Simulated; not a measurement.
**Geometry relaxation, with input and output: SiO2 (part 1 of 3)**

The run: geometry relaxation of SiO2 (12 atoms in the cell). Method and program: DFT r2SCAN, scalar-relativistic, plane waves, PAW, no spin polarisation.

The structure derives from a Materials Project entry.

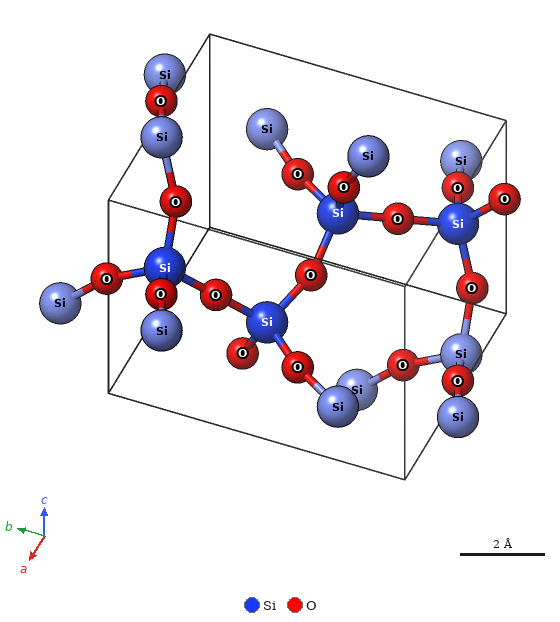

Fig. 1: The starting structure (ball-and-stick view of the cell of the calculation, seen at an oblique angle; neighbours outside the cell are drawn fainter). An atom can appear more than once, as a periodic image.

**The input**
```yaml
crystal:
  lattice:
    - [5.186797, 0.0, 0.0]
    - [0.0, 8.464716, 0.0]
    - [-2.551056, 0.0, 4.561638]
  atoms:
    - { symbol: Si, position: [0.622418, 0.93879, 0.352393] }
    - { symbol: Si, position: [0.377582, 0.43879, 0.647607] }
    - { symbol: Si, position: [0.289101, 0.06358, 0.685681] }
    - { symbol: Si, position: [0.710899, 0.56358, 0.314319] }
    - { symbol: O, position: [0.938629, 0.026641, 0.529064] }
    - { symbol: O, position: [0.061371, 0.526641, 0.470936] }
    - { symbol: O, position: [0.440817, 0.012241, 0.026405] }
    - { symbol: O, position: [0.563709, 0.465108, 0.476241] }
    - { symbol: O, position: [0.333517, 0.251141, 0.665983] }
    - { symbol: O, position: [0.559183, 0.512241, 0.973595] }
    - { symbol: O, position: [0.436291, 0.965108, 0.523759] }
    - { symbol: O, position: [0.666483, 0.751141, 0.334017] }
basis:
  ecutwfc: 500
kpoints:
  mp_grid: { grid: [6, 4, 6] }
hamiltonian:
  xc: r2scan
scf:
  occupations: { method: gaussian, width: 0.02 }
output:
  forces: true
  stress: true
  eigenvalues: true
relax:
  adjacent_minimum: "off"
  f_tol: 0.005
  max_steps: 80
  cell: { stress_tol: 0.05 }
```

Run as:
```bash
dft run input.yaml --threads 2 --pin off --max-ram 5120MiB --backend cpu --events-out ev --progress --plain --runs-dir out
```

**The program's output**
```
Engine: dft, aarch64-unknown-linux-gnu
Pseudopotentials: kind: paw
Pseudopotential: Si, paw, valence charge 4, recommended cutoff 500 eV (meta_gga), Si.paw
Pseudopotential: O, paw, valence charge 6, recommended cutoff 500 eV (meta_gga), O.paw
Functional definition: r2SCAN
  parameter k0 = 0.174
  parameter k1 = 0.065
  parameter a1 = 4.9479
  exchange = r2scan_x(k0 = k0, k1 = k1, a1 = a1)
  correlation = r2scan_c
Crystal: 12 atoms, lattice volume = 200.278 Å³
Basis set: ecut = 500 eV, 5121 PW (Γ), exchange–correlation on 160×256×160 points (64 copies of the dense FFT grid, shifted against one another)
Bands: 44, of which v1, the nominal top of the filled ones, is band 32 counted from 1 (31 counted from 0)
Symmetry: 2 space group operations
Space group: P21 (ITA 4), of the structure as read, at distance tolerance 5.9e-5 Å
k-points: 60 of 144 (time reversal used)
Non-local potential: Si, projectors of the file, l = 0: 2, l = 1: 2, l = 2: 2
Non-local potential: O, projectors of the file, l = 0: 2, l = 1: 2, l = 2: 1
PAW form: soft (Blöchl's): semilocal exchange-correlation on the pseudo side does not see the compensation charge
PAW frozen core: Si, regenerated for the run's functional (the file was generated under x = pbe(κ = 0.804, μ = 0.2195149727645171), c = pbe(β = 0.06672455060314922))
PAW frozen core: O, regenerated for the run's functional (the file was generated under x = pbe(κ = 0.804, μ = 0.2195149727645171), c = pbe(β = 0.06672455060314922))
PAW one-centre angular grid: Si, 302 points (default); XC on 160 Gauss nodes
PAW one-centre angular grid: O, 302 points (default); XC on 160 Gauss nodes
Initial density: superposition of atomic densities (neutral atoms: chi_scale 0, normalization atom), corrected by the library's trained network
Initial wavefunctions: pseudopotential atomic-orbital guess
Functional: x = r2scan, c = r2scan; τ floored in thin density (d = 2e-4 eV/Å³)
SCF iter   1: F=—  HF=-7119.796066 eV  |F-HF|=—  |Δ(HF+E_count)|=         —  Δρ=6.11e-3  dr2=7.27e-2  dr2_τ=1.00e0  ethr=1.77e-3  ⟨swp⟩=7.7  Hψ=14109  notcnv=0  defer=35
preconditioner: auto → Resta (q_TF=auto, 2.256 Å⁻¹)  ε∞=2.4  [insulator: Δε(μ)=6.059 eV  Ē_g=17.549 eV  σ=0.020 eV  W_gap=1.00  n_scr=36 (ndim 8)  ℏωp=21.0 eV  f_vac=0.308  D(μ)=0.00/eV (n_scr^D=0)  ε∞_Penn≈2.4]
SCF iter   2: F=—  HF=-7120.119235 eV  |F-HF|=—  |Δ(HF+E_count)|=   3.23e-1  Δρ=4.01e-3  dr2=1.97e-2  dr2_τ=1.75e-3  ethr=1.14e-4  ⟨swp⟩=3.2  Hψ=5761  notcnv=0  defer=374
SCF iter   3: F=—  HF=-7120.117071 eV  |F-HF|=—  |Δ(HF+E_count)|=   2.16e-3  Δρ=5.28e-4  dr2=5.54e-4  dr2_τ=2.09e-4  ethr=3.08e-5  ⟨swp⟩=2.0  Hψ=4052  notcnv=0  defer=374
SCF iter   4: F=—  HF=-7120.117132 eV  |F-HF|=—  |Δ(HF+E_count)|=   6.05e-5  Δρ=1.79e-4  dr2=3.68e-5  dr2_τ=3.72e-6  ethr=8.65e-7  ⟨swp⟩=2.1  Hψ=4353  notcnv=0  defer=374
SCF iter   5: F=—  HF=-7120.117141 eV  |F-HF|=—  |Δ(HF+E_count)|=   9.60e-6  Δρ=7.97e-5  dr2=1.07e-5  dr2_τ=9.54e-7  ethr=5.75e-8  ⟨swp⟩=2.0  Hψ=4175  notcnv=0  defer=374
SCF iter   6: F=—  HF=-7120.117143 eV  |F-HF|=—  |Δ(HF+E_count)|=   1.30e-6  Δρ=3.81e-5  dr2=2.95e-6  dr2_τ=6.66e-8  ethr=1.67e-8  ⟨swp⟩=2.2  Hψ=3669  notcnv=0  defer=374
SCF iter   7: F=-7120.117143 eV  HF=-7120.117143 eV  |F-HF|=1.88e-7  |Δ(HF+E_count)|=   5.20e-7  Δρ=5.66e-6  dr2=7.20e-8  dr2_τ=4.17e-9  ethr=1.56e-10  ⟨swp⟩=12.5  Hψ=16335  notcnv=0
SCF 1 converged in 7 iterations: F = -7120.117143 eV  dr2 = 7.20e-8
  greatest PAW one-centre occupation: 0.867 electrons in one spin orbital (limit 2), on the O atom at site 10 (counted from 0), in its partial waves of l = 0
relax step   1: F+E_penalty+E_count = -7120.11714347 eV  Δ(F+E_penalty+E_count) = +0.000e0 eV  max|allowed force component| = 1.468e-1 eV/Å  Δτ_max = 0.0000 Å  P = -3.714 GPa  Ω = 200.278 Å³  (7 SCF iters, dr2 threshold 1.00e-7 eV, accepted)
Crystal: 12 atoms, lattice volume = 197.617 Å³
Basis set: ecut = 500 eV, 5047 PW (Γ), exchange–correlation on 160×256×160 points (64 copies of the dense FFT grid, shifted against one another)
Initial density: handed on by an earlier stage of this run
Initial wavefunctions: those handed on with the density
iter 1 solved again at ethr=2.05e-5 eV; its pass at ethr=3.10e-3 eV (dr2=1.31e-2 eV) is discarded
SCF iter   1: F=—  HF=-7120.161187 eV  |F-HF|=—  |Δ(HF+E_count)|=         —  Δρ=2.88e-3  dr2=1.32e-2  dr2_τ=5.39e-2  ethr=2.05e-5  ⟨swp⟩=4.3  Hψ=11620  notcnv=0
preconditioner: auto → Resta (q_TF=auto, 2.261 Å⁻¹)  ε∞=2.4  [insulator: Δε(μ)=6.106 eV  Ē_g=17.628 eV  σ=0.020 eV  W_gap=1.00  n_scr=36 (ndim 8)  ℏωp=21.1 eV  f_vac=0.305  D(μ)=0.00/eV (n_scr^D=0)  ε∞_Penn≈2.4]
SCF iter   2: F=—  HF=-7120.162315 eV  |F-HF|=—  |Δ(HF+E_count)|=   1.13e-3  Δρ=1.27e-3  dr2=2.07e-3  dr2_τ=2.79e-4  ethr=2.05e-5  ⟨swp⟩=3.6  Hψ=5911  notcnv=0
SCF iter   3: F=—  HF=-7120.162250 eV  |F-HF|=—  |Δ(HF+E_count)|=   6.44e-5  Δρ=4.61e-4  dr2=3.48e-4  dr2_τ=3.25e-5  ethr=3.23e-6  ⟨swp⟩=3.0  Hψ=4979  notcnv=0
SCF iter   4: F=—  HF=-7120.162292 eV  |F-HF|=—  |Δ(HF+E_count)|=   4.16e-5  Δρ=7.75e-5  dr2=1.23e-5  dr2_τ=6.24e-7  ethr=5.44e-7  ⟨swp⟩=2.6  Hψ=4606  notcnv=0
SCF iter   5: F=—  HF=-7120.162312 eV  |F-HF|=—  |Δ(HF+E_count)|=   2.01e-5  Δρ=3.11e-5  dr2=1.72e-6  dr2_τ=1.88e-7  ethr=1.87e-9  ⟨swp⟩=10.0  Hψ=15646  notcnv=0
SCF iter   6: F=-7120.162314 eV  HF=-7120.162313 eV  |F-HF|=4.40e-7  |Δ(HF+E_count)|=   1.36e-6  Δρ=1.41e-5  dr2=3.48e-7  dr2_τ=3.89e-8  ethr=1.87e-9  ⟨swp⟩=7.0  Hψ=11787  notcnv=0
SCF 2 converged in 6 iterations: F = -7120.162314 eV  dr2 = 3.48e-7
[... from here on the iterations of each SCF are left out, up to the last one ...]
relax step   2: F+E_penalty+E_count = -7120.16231364 eV  Δ(F+E_penalty+E_count) = -4.517e-2 eV  max|allowed force component| = 4.248e-2 eV/Å  Δτ_max = 0.0134 Å  P = -1.966 GPa  Ω = 197.617 Å³  energy of the carried Pulay correction = +8.138e-4 eV  (6 SCF iters, dr2 threshold 1.20e-6 eV, accepted)
Crystal: 12 atoms, lattice volume = 194.250 Å³
Basis set: ecut = 500 eV, 4949 PW (Γ), exchange–correlation on 160×256×160 points (64 copies of the dense FFT grid, shifted against one another)
preconditioner: auto → Resta (q_TF=auto, 2.267 Å⁻¹)  ε∞=2.4  [insulator: Δε(μ)=6.167 eV  Ē_g=17.767 eV  σ=0.020 eV  W_gap=1.00  n_scr=36 (ndim 8)  ℏωp=21.3 eV  f_vac=0.299  D(μ)=0.00/eV (n_scr^D=0)  ε∞_Penn≈2.4]
SCF 3 converged in 6 iterations: F = -7120.183333 eV  dr2 = 7.11e-7
relax step   3: F+E_penalty+E_count = -7120.18333310 eV  Δ(F+E_penalty+E_count) = -2.102e-2 eV  max|allowed force component| = 9.041e-2 eV/Å  Δτ_max = 0.0257 Å  P = +0.200 GPa  Ω = 194.250 Å³  energy of the carried Pulay correction = +1.859e-3 eV  (6 SCF iters, dr2 threshold 1.20e-6 eV, accepted)
Crystal: 12 atoms, lattice volume = 188.756 Å³
Basis set: ecut = 500 eV, 4789 PW (Γ), exchange–correlation on 160×256×160 points (64 copies of the dense FFT grid, shifted against one another)
preconditioner: auto → Resta (q_TF=auto, 2.278 Å⁻¹)  ε∞=2.5  [insulator: Δε(μ)=6.031 eV  Ē_g=17.677 eV  σ=0.020 eV  W_gap=1.00  n_scr=34 (ndim 8)  ℏωp=21.6 eV  f_vac=0.281  D(μ)=0.00/eV (n_scr^D=0)  ε∞_Penn≈2.5]
SCF 4 converged in 8 iterations: F = -7120.220693 eV  dr2 = 4.57e-8
relax step   4: F+E_penalty+E_count = -7120.22069308 eV  Δ(F+E_penalty+E_count) = -3.736e-2 eV  max|allowed force component| = 3.621e-2 eV/Å  Δτ_max = 0.1928 Å  P = -0.014 GPa  Ω = 188.756 Å³  energy of the carried Pulay correction = +3.604e-3 eV  (8 SCF iters, dr2 threshold 5.11e-7 eV, accepted)
Crystal: 12 atoms, lattice volume = 183.328 Å³
Basis set: ecut = 500 eV, 4667 PW (Γ), exchange–correlation on 160×256×160 points (64 copies of the dense FFT grid, shifted against one another)
preconditioner: auto → Resta (q_TF=auto, 2.289 Å⁻¹)  ε∞=2.5  [insulator: Δε(μ)=6.036 eV  Ē_g=17.644 eV  σ=0.020 eV  W_gap=1.00  n_scr=34 (ndim 8)  ℏωp=21.9 eV  f_vac=0.256  D(μ)=0.00/eV (n_scr^D=0)  ε∞_Penn≈2.5]
SCF 5 converged in 8 iterations: F = -7120.233429 eV  dr2 = 2.96e-8
relax step   5: F+E_penalty+E_count = -7120.23342949 eV  Δ(F+E_penalty+E_count) = -1.274e-2 eV  max|allowed force component| = 1.685e-1 eV/Å  Δτ_max = 0.1936 Å  P = -1.427 GPa  Ω = 183.328 Å³  energy of the carried Pulay correction = +5.377e-3 eV  (8 SCF iters, dr2 threshold 8.19e-8 eV, accepted)
Crystal: 12 atoms, lattice volume = 180.158 Å³
Basis set: ecut = 500 eV, 4581 PW (Γ), exchange–correlation on 160×256×160 points (64 copies of the dense FFT grid, shifted against one another)
preconditioner: auto → Resta (q_TF=auto, 2.296 Å⁻¹)  ε∞=2.6  [insulator: Δε(μ)=6.098 eV  Ē_g=17.711 eV  σ=0.020 eV  W_gap=1.00  n_scr=34 (ndim 8)  ℏωp=22.1 eV  f_vac=0.250  D(μ)=0.00/eV (n_scr^D=0)  ε∞_Penn≈2.6]
SCF 6 converged in 7 iterations: F = -7120.272942 eV  dr2 = 1.19e-6
relax step   6: F+E_penalty+E_count = -7120.27294215 eV  Δ(F+E_penalty+E_count) = -3.951e-2 eV  max|allowed force component| = 6.036e-2 eV/Å  Δτ_max = 0.2000 Å  P = -0.156 GPa  Ω = 180.158 Å³  energy of the carried Pulay correction = +6.436e-3 eV  (7 SCF iters, dr2 threshold 1.20e-6 eV, accepted)
Crystal: 12 atoms, lattice volume = 176.564 Å³
Basis set: ecut = 500 eV, 4467 PW (Γ), exchange–correlation on 160×256×160 points (64 copies of the dense FFT grid, shifted against one another)
preconditioner: auto → Resta (q_TF=auto, 2.304 Å⁻¹)  ε∞=2.6  [insulator: Δε(μ)=6.038 eV  Ē_g=17.587 eV  σ=0.020 eV  W_gap=1.00  n_scr=34 (ndim 8)  ℏωp=22.4 eV  f_vac=0.232  D(μ)=0.00/eV (n_scr^D=0)  ε∞_Penn≈2.6]
SCF 7 converged in 8 iterations: F = -7120.231518 eV  dr2 = 1.47e-7
relax step   7: F+E_penalty+E_count = -7120.23151814 eV  Δ(F+E_penalty+E_count) = +4.142e-2 eV  max|allowed force component| = 3.716e-1 eV/Å  Δτ_max = 0.1600 Å  P = -2.748 GPa  Ω = 176.564 Å³  energy of the carried Pulay correction = +7.659e-3 eV  (8 SCF iters, dr2 threshold 2.28e-7 eV, rejected (line search))
Crystal: 12 atoms, lattice volume = 179.196 Å³
Basis set: ecut = 500 eV, 4559 PW (Γ), exchange–correlation on 160×256×160 points (64 copies of the dense FFT grid, shifted against one another)
preconditioner: auto → Resta (q_TF=auto, 2.298 Å⁻¹)  ε∞=2.6  [insulator: Δε(μ)=6.235 eV  Ē_g=17.742 eV  σ=0.020 eV  W_gap=1.00  n_scr=34 (ndim 8)  ℏωp=22.2 eV  f_vac=0.250  D(μ)=0.00/eV (n_scr^D=0)  ε∞_Penn≈2.6]
the search or the solves at the SCF's close seem to have found levels that the self-consistency loop had missed (the run counts 1). By its estimate they hold under 1e-12 electrons; where the run keeps them, the occupations were computed again with them
SCF 8 converged in 11 iterations: F = -7120.281872 eV  dr2 = 3.70e-11
relax step   8: F+E_penalty+E_count = -7120.28187218 eV  Δ(F+E_penalty+E_count) = -8.930e-3 eV  max|allowed force component| = 3.384e-2 eV/Å  Δτ_max = 0.0800 Å  P = -0.067 GPa  Ω = 179.196 Å³  energy of the carried Pulay correction = +6.761e-3 eV  (11 SCF iters, accepted)
Crystal: 12 atoms, lattice volume = 178.420 Å³
Basis set: ecut = 500 eV, 4529 PW (Γ), exchange–correlation on 160×256×160 points (64 copies of the dense FFT grid, shifted against one another)
preconditioner: auto → Resta (q_TF=auto, 2.300 Å⁻¹)  ε∞=2.6  [insulator: Δε(μ)=6.263 eV  Ē_g=17.772 eV  σ=0.020 eV  W_gap=1.00  n_scr=36 (ndim 8)  ℏωp=22.2 eV  f_vac=0.247  D(μ)=0.00/eV (n_scr^D=0)  ε∞_Penn≈2.6]
SCF 9 converged in 8 iterations: F = -7120.286775 eV  dr2 = 4.73e-8
relax step   9: F+E_penalty+E_count = -7120.28677475 eV  Δ(F+E_penalty+E_count) = -4.903e-3 eV  max|allowed force component| = 5.668e-2 eV/Å  Δτ_max = 0.0983 Å  P = -0.484 GPa  Ω = 178.420 Å³  energy of the carried Pulay correction = +7.024e-3 eV  (8 SCF iters, dr2 threshold 7.16e-8 eV, accepted)
Crystal: 12 atoms, lattice volume = 177.725 Å³
Basis set: ecut = 500 eV, 4515 PW (Γ), exchange–correlation on 160×256×160 points (64 copies of the dense FFT grid, shifted against one another)
preconditioner: auto → Resta (q_TF=auto, 2.301 Å⁻¹)  ε∞=2.6  [insulator: Δε(μ)=6.326 eV  Ē_g=17.823 eV  σ=0.020 eV  W_gap=1.00  n_scr=36 (ndim 8)  ℏωp=22.3 eV  f_vac=0.245  D(μ)=0.00/eV (n_scr^D=0)  ε∞_Penn≈2.6]
SCF 10 converged in 7 iterations: F = -7120.288398 eV  dr2 = 1.38e-7
relax step  10: F+E_penalty+E_count = -7120.28839819 eV  Δ(F+E_penalty+E_count) = -1.623e-3 eV  max|allowed force component| = 1.633e-1 eV/Å  Δτ_max = 0.0497 Å  P = -0.202 GPa  Ω = 177.725 Å³  energy of the carried Pulay correction = +7.261e-3 eV  (7 SCF iters, dr2 threshold 1.20e-6 eV, accepted)
Crystal: 12 atoms, lattice volume = 178.173 Å³
Basis set: ecut = 500 eV, 4531 PW (Γ), exchange–correlation on 160×256×160 points (64 copies of the dense FFT grid, shifted against one another)
preconditioner: auto → Resta (q_TF=auto, 2.300 Å⁻¹)  ε∞=2.6  [insulator: Δε(μ)=6.315 eV  Ē_g=17.808 eV  σ=0.020 eV  W_gap=1.00  n_scr=36 (ndim 8)  ℏωp=22.3 eV  f_vac=0.248  D(μ)=0.00/eV (n_scr^D=0)  ε∞_Penn≈2.6]
SCF 11 converged in 7 iterations: F = -7120.292193 eV  dr2 = 3.03e-7
relax step  11: F+E_penalty+E_count = -7120.29219339 eV  Δ(F+E_penalty+E_count) = -3.795e-3 eV  max|allowed force component| = 5.486e-3 eV/Å  Δτ_max = 0.0531 Å  P = +0.004 GPa  Ω = 178.173 Å³  energy of the carried Pulay correction = +7.109e-3 eV  (7 SCF iters, dr2 threshold 1.20e-6 eV, accepted)
Crystal: 12 atoms, lattice volume = 178.440 Å³
Basis set: ecut = 500 eV, 4527 PW (Γ), exchange–correlation on 160×256×160 points (64 copies of the dense FFT grid, shifted against one another)
preconditioner: auto → Resta (q_TF=auto, 2.300 Å⁻¹)  ε∞=2.6  [insulator: Δε(μ)=6.294 eV  Ē_g=17.781 eV  σ=0.020 eV  W_gap=1.00  n_scr=36 (ndim 8)  ℏωp=22.2 eV  f_vac=0.249  D(μ)=0.00/eV (n_scr^D=0)  ε∞_Penn≈2.6]
SCF 12 converged in 9 iterations: F = -7120.293080 eV  dr2 = 7.36e-10
relax step  12: F+E_penalty+E_count = -7120.29307961 eV  Δ(F+E_penalty+E_count) = -8.862e-4 eV  max|allowed force component| = 4.709e-2 eV/Å  Δτ_max = 0.0716 Å  P = -0.283 GPa  Ω = 178.440 Å³  energy of the carried Pulay correction = +7.018e-3 eV  (9 SCF iters, dr2 threshold 1.88e-9 eV, accepted)
```

Timing: a run of the r2SCAN cell relaxation behind this (12 atoms in its input) took 10 min of wall time on 2 threads of Intel Xeon Platinum 8488C (Sapphire Rapids), with a peak memory of 1.1 GiB. The host was shared with other jobs. The program was a development build.
